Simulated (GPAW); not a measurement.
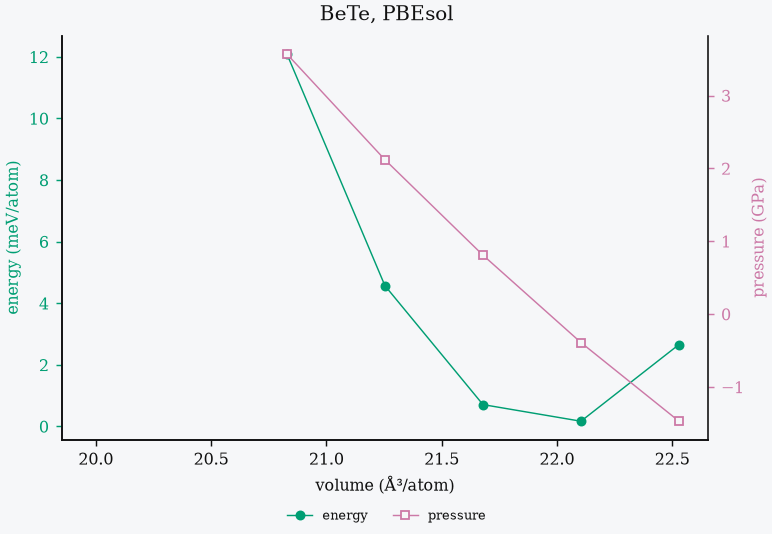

The picture above shows the energy and pressure against volume for BeTe, space group F-43m (No. 216).

Starting cell:
```cif
data_structure
_symmetry_space_group_name_H-M 'P 1'
_symmetry_Int_Tables_number 1
_cell_length_a 3.9174
_cell_length_b 3.9174
_cell_length_c 3.9174
_cell_angle_alpha 60.000
_cell_angle_beta 60.000
_cell_angle_gamma 60.000
_cell_volume 42.51
loop_
_atom_site_label
_atom_site_type_symbol
_atom_site_fract_x
_atom_site_fract_y
_atom_site_fract_z
_atom_site_occupancy
Te1 Te 0.75000 0.75000 0.75000 1
Be1 Be 0.00000 0.00000 0.00000 1
```

Computed with GPAW 26.7.0: PAW DFT in plane waves, on a grid or in atomic orbitals, no spin polarisation; energies at scaled volumes of the given cell, shape and fractions fixed, counted from the fit's minimum, third-order Birch-Murnaghan fit. Level: PBEsol.

k mesh 8×8×8; occupations Fermi–Dirac; smearing width 0.05 eV; potentials PAW data sets made by gpaw setup for the functional; wave cutoff 800 eV; program settings basis pw.

The points at volume 19.98 Å³/atom and 20.40 Å³/atom are left out of the plot. What values does the calculation give there?

```tsv
volume (Å³/atom)	energy (meV/atom)	pressure (GPa)
19.98	39.66	6.93
20.40	23.65	5.17
```

Run time: the PBEsol equation of state behind this (2 atoms in its input) took 85 s of wall time on one thread of Arm Neoverse V2. The host was shared, so the time is rough.
